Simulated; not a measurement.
**C₃H₈AlCl₂N: single points with varied inputs**

Aim: run C₃H₈AlCl₂N under a spread of inputs, and see what each costs and gives.

Method: the settings change from run to run; program: unnamed code, Gaussian basis.

### 1 The geometry

An earlier PBE0-D4 in a triple-zeta def2 set relaxation fixed the geometry.

SMILES `CC[N](C)[Al]([Cl])[Cl]`, 15 atoms, charge 0, spin multiplicity 1.

Atoms are counted from 1 here; the program's logs count them from 0.

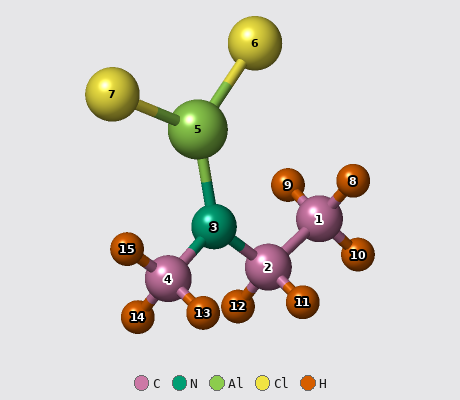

The geometry (carbon pink, nitrogen teal, aluminium green, chlorine yellow, hydrogen orange); atoms are numbered from 1 in the order of the file.

### 2 CAM-B3LYP/STO-3G

This run has unrestricted orbitals, atoms shaken by 0.15 Å, finite nuclei, D4 dispersion.

File in.yaml:

```yaml
crystal:
  periodic: [false, false, false]
  atoms:
    - {symbol: C, position_ang: [-0.478595, 0.756248, -1.884107]}
    - {symbol: C, position_ang: [-0.770804, -0.256380, -0.855753]}
    - {symbol: N, position_ang: [0.359655, -0.362421, 0.449527]}
    - {symbol: C, position_ang: [-0.266474, -1.299421, 1.247976]}
    - {symbol: Al, position_ang: [1.168200, 0.946273, 1.065502]}
    - {symbol: Cl, position_ang: [1.490726, 2.776700, 0.164197]}
    - {symbol: Cl, position_ang: [2.365874, 0.890674, 2.814690]}
    - {symbol: H, position_ang: [0.789166, 0.856161, -1.905507]}
    - {symbol: H, position_ang: [-0.738224, 1.617880, -1.647271]}
    - {symbol: H, position_ang: [-0.672741, 0.975075, -2.300635]}
    - {symbol: H, position_ang: [-0.368670, -0.937650, -1.294957]}
    - {symbol: H, position_ang: [-1.376458, -0.696321, -0.561647]}
    - {symbol: H, position_ang: [0.466672, -2.282064, 0.814849]}
    - {symbol: H, position_ang: [-1.384968, -1.196069, 1.539528]}
    - {symbol: H, position_ang: [0.274538, -1.265981, 2.299353]}
basis:
  gaussian: {orbitals: STO-3G, nuclear_model: gaussian}
magnetization: {spin_polarized: true, initial_magnetization: 0}
hamiltonian: {xc: {name: CAM-B3LYP}, dispersion: d4}
```

Run with:

```console
> dft run in.yaml --threads 4 --pin off --events-out ev --progress --plain --max-ram 11315MiB
```

What it wrote:

```text
Functional definition: CAM-B3LYP
  name "CAM-B3LYP"
  cite "Yanai, Tew & Handy, Chem. Phys. Lett. 393, 51 (2004) doi:10.1016/j.cplett.2004.06.011"
  cite "Iikura, Tsuneda, Yanai & Hirao, J. Chem. Phys. 115, 3540 (2001) doi:10.1063/1.1383587"
  cite "Becke, Phys. Rev. A 38, 3098 (1988) doi:10.1103/PhysRevA.38.3098"
  cite "Lee, Yang & Parr, Phys. Rev. B 37, 785 (1988) doi:10.1103/PhysRevB.37.785"
  cite "Vosko, Wilk & Nusair, Can. J. Phys. 58, 1200 (1980) doi:10.1139/p80-159"
  parameter alpha = 0.19
  parameter beta = 0.46
  parameter omega = 0.33/bohr
  parameter ac = 0.81
  # Exact exchange under (alpha + beta erf(omega r))/r, Becke's under what is left of 1/r.
  exchange = (1 - alpha - beta)*b88_x + beta*b88_x_sr(omega) + alpha*exact_x + beta*exact_x_lr(omega)
  correlation = (1 - ac)*vwn5_c + ac*lyp_c
690 factors; integrals over basis functions are off by at most 4.1e-5 eV
284 factors; integrals over basis functions are off by at most 1.9e-6 eV
mean field evaluation 1: about -35922.8900 eV, gradient 2.1e1 eV
mean field evaluation 2: about -35924.9218 eV, gradient 1.6e1 eV
mean field evaluation 4: about -35926.3662 eV, gradient 5.4e-1 eV
mean field evaluation 8: about -35926.3117 eV, gradient 4.8e-3 eV
mean field -35926.31168034 eV, -1320.2676025238 hartree, gradient 8.1e-5 eV, S^2 0.000000; 0 other end points of the search recorded, 0 dependent functions left out
reference -35926.31179355 eV, -1320.2676066843 hartree; 40, 40 occupied and 15, 15 virtual orbitals, 690 factors
Total energy: -35926.68445044 eV, -1320.2813015721 hartree
```

Wall time 0.65 s (4 threads of AMD EPYC 9R45, shared host); peak memory 0.28 GiB.

⟨S²⟩ 0.000.

### 3 rPW86-PBE/6-31++G**

This run has charge +1, multiplicity 2, restricted open-shell orbitals, a point charge of 2.00 e beside it, D4 dispersion, relativity set to none.

File in.yaml:

```yaml
crystal:
  periodic: [false, false, false]
  atoms:
    - {symbol: C, position_ang: [-0.390197, 0.805401, -1.757886]}
    - {symbol: C, position_ang: [-0.610510, -0.336512, -0.793274]}
    - {symbol: N, position_ang: [0.095406, -0.227946, 0.468613]}
    - {symbol: C, position_ang: [-0.192203, -1.376341, 1.309568]}
    - {symbol: Al, position_ang: [1.176994, 1.025935, 1.067186]}
    - {symbol: Cl, position_ang: [1.752295, 2.766003, 0.070201]}
    - {symbol: Cl, position_ang: [1.994383, 0.784606, 2.977288]}
    - {symbol: H, position_ang: [0.660976, 0.903734, -2.037671]}
    - {symbol: H, position_ang: [-0.718414, 1.759475, -1.339643]}
    - {symbol: H, position_ang: [-0.962613, 0.627008, -2.670365]}
    - {symbol: H, position_ang: [-0.318092, -1.279735, -1.279413]}
    - {symbol: H, position_ang: [-1.687520, -0.430078, -0.586398]}
    - {symbol: H, position_ang: [0.114325, -2.309452, 0.818632]}
    - {symbol: H, position_ang: [-1.267650, -1.451072, 1.518146]}
    - {symbol: H, position_ang: [0.331022, -1.311824, 2.264114]}
basis:
  gaussian: {orbitals: "6-31++G**", point_charges: [{charge: 2.00, position_ang: [5.203, 0.115, -0.597]}]}
total_charge: 1
magnetization: {spin_polarized: false, initial_magnetization: 1}
hamiltonian: {xc: {name: rPW86-PBE}, dispersion: d4, pseudopotentials: {relativity: none}}
```

Same command.

What it wrote:

```text
Functional definition: rPW86-PBE
  name "rPW86-PBE"
  cite "Murray, Lee & Langreth, J. Chem. Theory Comput. 5, 2754 (2009) doi:10.1021/ct900365q"
  cite "Perdew, Burke & Ernzerhof, Phys. Rev. Lett. 77, 3865 (1996) doi:10.1103/PhysRevLett.77.3865"
  parent pbe
  exchange = rpw86_x
  correlation = pbe_c
1987 factors; their error is unknown
mean field evaluation 1: about -36364.1204 eV, gradient 1.2e2 eV
mean field evaluation 2: about -35924.2443 eV, gradient 3.0e2 eV
mean field evaluation 4: about -36380.9401 eV, gradient 8.0e1 eV
mean field evaluation 8: about -36402.2704 eV, gradient 5.8e0 eV
mean field evaluation 16: about -36402.4077 eV, gradient 4.2e-1 eV
mean field evaluation 32: about -36363.9929 eV, gradient 1.2e2 eV
mean field evaluation 64: about -36378.5946 eV, gradient 5.3e1 eV
mean field evaluation 96: about -36400.8509 eV, gradient 2.1e0 eV
mean field evaluation 128: about -36358.7462 eV, gradient 9.7e1 eV
mean field -36402.29860269 eV, -1337.7597992845 hartree, gradient 2.6e-5 eV, S^2 0.750000; 8 other end points of the search recorded, 0 dependent functions left out
reference -36402.29884684 eV, -1337.7598082571 hartree; 40, 39 occupied and 153, 154 virtual orbitals, 1987 factors
Total energy: -36402.73438480 eV, -1337.7758139817 hartree
```

Wall time 14 s (4 threads of AMD EPYC 9R45, shared host); peak memory 0.68 GiB.

### 4 B2PLYP/aug-pcseg-2

This run has charge +1, multiplicity 2, atoms shaken by 0.08 Å.

File in.yaml:

```yaml
crystal:
  periodic: [false, false, false]
  atoms:
    - {symbol: C, position_ang: [-0.404382, 0.730757, -1.780073]}
    - {symbol: C, position_ang: [-0.609521, -0.228073, -0.682689]}
    - {symbol: N, position_ang: [0.112919, -0.260944, 0.564352]}
    - {symbol: C, position_ang: [-0.069782, -1.235881, 1.394329]}
    - {symbol: Al, position_ang: [1.201688, 1.106945, 1.013889]}
    - {symbol: Cl, position_ang: [1.772390, 2.729261, 0.137783]}
    - {symbol: Cl, position_ang: [1.967505, 0.726387, 3.064187]}
    - {symbol: H, position_ang: [0.608273, 0.859285, -2.062825]}
    - {symbol: H, position_ang: [-0.767448, 1.710488, -1.369428]}
    - {symbol: H, position_ang: [-0.765850, 0.638493, -2.672032]}
    - {symbol: H, position_ang: [-0.464678, -1.297080, -1.321490]}
    - {symbol: H, position_ang: [-1.728035, -0.466836, -0.708156]}
    - {symbol: H, position_ang: [0.099834, -2.302492, 0.865588]}
    - {symbol: H, position_ang: [-1.240346, -1.404971, 1.588986]}
    - {symbol: H, position_ang: [0.199799, -1.260251, 2.310907]}
basis:
  gaussian: {orbitals: aug-pcseg-2}
total_charge: 1
magnetization: {spin_polarized: true, initial_magnetization: 1}
hamiltonian: {xc: {name: B2PLYP}}
```

Same command.

What it wrote:

```text
Functional definition: B2PLYP
  name "B2PLYP"
  cite "Grimme, J. Chem. Phys. 124, 034108 (2006) doi:10.1063/1.2148954"
  cite "Becke, Phys. Rev. A 38, 3098 (1988) doi:10.1103/PhysRevA.38.3098"
  cite "Lee, Yang & Parr, Phys. Rev. B 37, 785 (1988) doi:10.1103/PhysRevB.37.785"
  parameter a = 0.53
  parameter c = 0.27
  exchange = (1 - a)*b88_x + a*exact_x
  correlation = (1 - c)*lyp_c + c*(mp2_os + mp2_ss)
3159 factors; integrals over basis functions are off by at most 9.8e-4 eV
mean field evaluation 1: about -36324.5192 eV, gradient 6.2e1 eV
mean field evaluation 2: about -36324.6677 eV, gradient 6.2e1 eV
mean field evaluation 4: about -36340.7926 eV, gradient 2.1e1 eV
mean field evaluation 8: about -36345.3998 eV, gradient 1.1e0 eV
mean field evaluation 16: about -36345.4281 eV, gradient 4.0e-3 eV
mean field evaluation 32: about -36325.5211 eV, gradient 4.8e1 eV
mean field -36345.42812447 eV, -1335.6698477582 hartree, gradient 6.4e-6 eV, S^2 0.764857; 2 other end points of the search recorded, 0 dependent functions left out
19 core orbitals not correlated: weight in the atoms' cores, before any rotation towards them, 1.000 or more for the frozen orbitals, at most 0.000 for the correlated occupied ones
reference -36345.42835994 eV, -1335.6698564116 hartree; 21, 20 occupied and 478, 479 virtual orbitals, 3159 factors
second order -37.92371206 eV of doubles, -0.00000000 eV of singles
Total energy: -36355.66776220 eV, -1336.0461475041 hartree
```

Wall time 53 s (4 threads of AMD EPYC 9R45, shared host); peak memory 4.7 GiB.

⟨S²⟩ 0.765.

### 5 revPBE0/aug-pcseg-2

Options: multiplicity 3, atoms shaken by 0.08 Å, the search for lower states set to off.

File in.yaml:

```yaml
crystal:
  periodic: [false, false, false]
  atoms:
    - {symbol: C, position_ang: [-0.408388, 0.823778, -1.725889]}
    - {symbol: C, position_ang: [-0.595638, -0.273570, -0.867778]}
    - {symbol: N, position_ang: [0.244628, -0.236813, 0.476977]}
    - {symbol: C, position_ang: [-0.123862, -1.471785, 1.170742]}
    - {symbol: Al, position_ang: [1.197868, 1.122876, 1.176624]}
    - {symbol: Cl, position_ang: [1.860274, 2.626008, 0.184111]}
    - {symbol: Cl, position_ang: [1.889976, 0.663535, 2.889791]}
    - {symbol: H, position_ang: [0.677367, 0.961258, -1.908595]}
    - {symbol: H, position_ang: [-0.672775, 1.762390, -1.290631]}
    - {symbol: H, position_ang: [-0.886905, 0.711029, -2.629706]}
    - {symbol: H, position_ang: [-0.303983, -1.310580, -1.203176]}
    - {symbol: H, position_ang: [-1.753967, -0.573788, -0.656419]}
    - {symbol: H, position_ang: [0.132734, -2.261515, 0.928963]}
    - {symbol: H, position_ang: [-1.450089, -1.521314, 1.466063]}
    - {symbol: H, position_ang: [0.367174, -1.269219, 2.127363]}
basis:
  gaussian: {orbitals: aug-pcseg-2}
magnetization: {spin_polarized: true, initial_magnetization: 2}
hamiltonian: {xc: {name: revPBE0}}
scf: {lower_state_search: off}
```

Launched as before.

What it wrote:

```text
Functional definition: revPBE0
  name "revPBE0"
  cite "Zhang & Yang, Phys. Rev. Lett. 80, 890 (1998) doi:10.1103/PhysRevLett.80.890"
  cite "Adamo & Barone, J. Chem. Phys. 110, 6158 (1999) doi:10.1063/1.478522"
  cite "Perdew, Burke & Ernzerhof, Phys. Rev. Lett. 77, 3865 (1996) doi:10.1103/PhysRevLett.77.3865"
  parameter a = 0.25
  parameter kappa = 1.245
  parameter beta = 0.06672455060314922
  exchange = (1 - a)*pbe_x(kappa = kappa, mu = beta*pi^2/3) + a*exact_x
  correlation = pbe_c(beta = beta)
these checks for a lower state are left out or cut short: stability, starts, cluster_reference, orbital_swaps, neighbouring_geometries, increment
2308 factors; their error is unknown
mean field evaluation 1: about -36334.3801 eV, gradient 7.0e1 eV
mean field evaluation 2: about -36045.1442 eV, gradient 2.0e2 eV
mean field evaluation 4: about -36364.9239 eV, gradient 1.4e1 eV
mean field evaluation 8: about -36365.9622 eV, gradient 2.9e-1 eV
mean field evaluation 16: about -36366.1054 eV, gradient 2.6e-3 eV
mean field -36366.10541297 eV, -1336.4297240949 hartree, gradient 6.4e-6 eV, S^2 2.007970; 0 other end points of the search recorded, 0 dependent functions left out
reference -36366.10552233 eV, -1336.4297281141 hartree; 41, 39 occupied and 477, 479 virtual orbitals, 2308 factors
Total energy: -36366.10552233 eV, -1336.4297281141 hartree
Checks for a lower state left out: stability, starts, cluster_reference, orbital_swaps, neighbouring_geometries, increment
```

It took 14 s on 4 threads of AMD EPYC 9R45, shared host; peak memory 2 GiB.

⟨S²⟩ 2.008.

(Part 1 of 2 ends here.)
